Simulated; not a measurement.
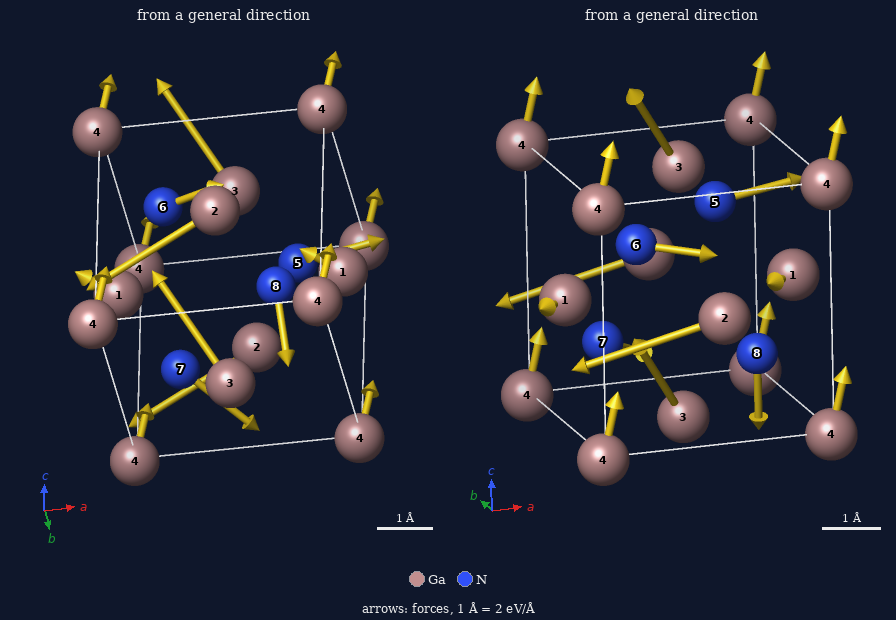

Spheres-only representation of a periodic structure, projected from two general directions. Lines trace the edges of the simulation cell. The arrows are the computed forces on the atoms.

System: GaN. Theory: DFT r2SCAN, scalar-relativistic, plane waves, PAW. Numerical settings: an energy cutoff of 500 eV, Brillouin-zone sampling on a 6×6×6 mesh, Gaussian smearing of 0.05 eV, no spin polarisation.

Q: Do the forces show a relaxed structure?

A: No. The atoms still feel forces of up to about 4.8 eV/Å, far above a usual threshold of 0.01 to 0.03 eV/Å.

Q: How large is the mean force on each element?

A: Mean magnitudes: about Ga 3 eV/Å, N 2.6 eV/Å.

Its origin is a structure listed in the Materials Project. The cell was then strained or its atoms displaced on purpose. It was run through an electronic-structure code as a DFT input.

Time and hardware: the r2SCAN single point behind this (8 atoms in its input) took 75 s on one thread of Intel Xeon Platinum 8488C (Sapphire Rapids), with a peak memory of 0.74 GiB. The host was shared with other jobs. The program was a development build.
